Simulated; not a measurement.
# CdCl₂: electron bands

A single layer of CdCl₂ with a square cell, 2.9 Å from its lowest to its highest nuclei, a = 4.075 Å in the plane. The plot shows bands taken from a PBE calculation by the program (a plane-wave cutoff of 420 eV and 7 × 7 × 1 k-points). Zero is the top of the valence band.

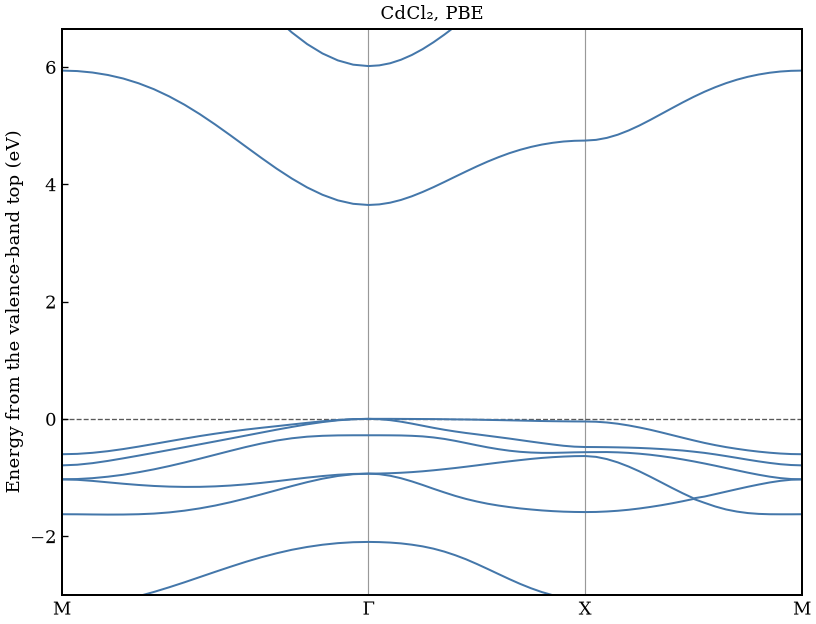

Both band edges lie at Γ on this path. The smallest gap on the path, 3.65 eV, is a vertical one to within 0.01 eV. The uppermost set of filled bands, five in number, spans 1.6 eV on these lines. Gaps from PBE tend to fall short of measured ones, often by a third or more. The run leaves out spin–orbit coupling, which splits some of these bands by up to a few tenths of an eV.

Run time: 5.5 s on 4 threads of AMD EPYC 7R43 (Zen 3), shared host (SCF and bands, PBE, CdCl2, 3 atoms, k-mesh 7×7×1, cutoff 420 eV).
